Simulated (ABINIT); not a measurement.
WN2 (P-6m2), treated twice.

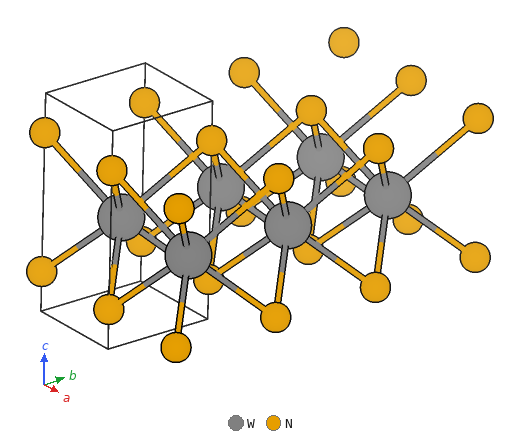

The structure (tungsten grey, nitrogen orange). Bonds to atoms that aren't drawn are left out. 2×3×1 cells are drawn. Some periodic images of atoms are drawn too.

The structure is hexagonal, space group P-6m2 (No. 187). The conventional cell has a = 2.916 Å, b = 2.916 Å, c = 3.901 Å, α = 90.00°, β = 90.00°, γ = 120.00°. Nearest to W lie 6 N at 2.09 Å. Nearest to N lie 1 N at 1.42 Å and 3 W at 2.09 Å. Farther neighbours and most contacts between anions are not listed.

```
W N
1.0
     2.91641    0.00000    0.00000
    -1.45821    2.52569    0.00000
     0.00000    0.00000    3.90111
W N
1 2
Direct
  0.66667 0.33333 0.50000
  0.00000 0.00000 0.81825
  0.00000 0.00000 0.18175
```

The cell and positions are those that the Materials Project relaxed with its own functionals (PBE, PBE+U or r2SCAN), kept fixed. Spin-orbit coupling is left out unless a run names it.

The first (ABINIT, G0W0 on LDA, norm-conserving files, 3×3×4 mesh, 31 bands, screening to 106.1 eV, Godby-Needs plasmon pole) moved the gap on the mesh from 1.26 eV to 1.72 eV.

**Question.** What gap does the second give (ABINIT, evGW0 on LDA, norm-conserving files, 3×3×4 mesh, 31 bands, screening to 106.1 eV, Godby-Needs plasmon pole, carried to self-consistency)?

1.75 eV, that is +0.02 eV from the first. Updating the levels in G widens the gap a little.

A denser mesh or path gives a starting gap of 1.18 eV: the GW mesh misses a band edge, so its gaps are not the fundamental one.

The 3×3×4 mesh is coarse for this cell, which bears on the long-range parts of exchange and screening.

Wall times in the study that this comes from, which may hold more runs than are used here (ABINIT, LDA, WN2, 3 atoms, cutoff 36 Ha), all on 4 MPI ranks of Arm Neoverse V1, shared host:

| run | k-mesh | bands | screening cutoff | frequencies | runs | wall time |
| --- | --- | --- | --- | --- | --- | --- |
| SCF | 9×9×6 | – | – | – | 1 | 18 s |
| states at fixed density | 3×3×4 | 35 | – | – | 1 | 6.4 s |
| screening | 3×3×4 | 31 | 3.9 Ha | plasmon pole | 1 | 4.4 s |
| G0W0 self-energy | 3×3×4 | 31 | 3.9 Ha | plasmon pole | 1 | 3 s |
| evGW0 self-energy, one cycle | 3×3×4 | 31 | 3.9 Ha | plasmon pole | 3 | 9.5 to 9.6 s each |

Each time is that of one step. Some steps read the files of earlier runs, which need not all be listed here.

[Paths, hosts, dates, memory and timing lines, banners, echoed tables and standing remarks are left out of the program output.]

[Logs are printed without paths, hosts, clocks, repeated set-up lines and the standing remarks that a program may print on its own settings, such as how far it seeks lower states.]

[Runs of the session that timed out or met a known fault of the program may be left out.]

[Hosts, paths, dates, database ids (printed as entryN), source tags and the programs' standing remarks are cut or masked in the printed files.]

[G0W0 gaps are taken among the corrected bands and points alone; a level outside them can change the order at an edge.]

[Where the unnamed code stands beside ABINIT at settings called matched, ABINIT's density can come from a denser mesh and the files from another edition; pairs whose starting gaps differed by over 0.03 eV were left out, so agreement reads better than it is.]
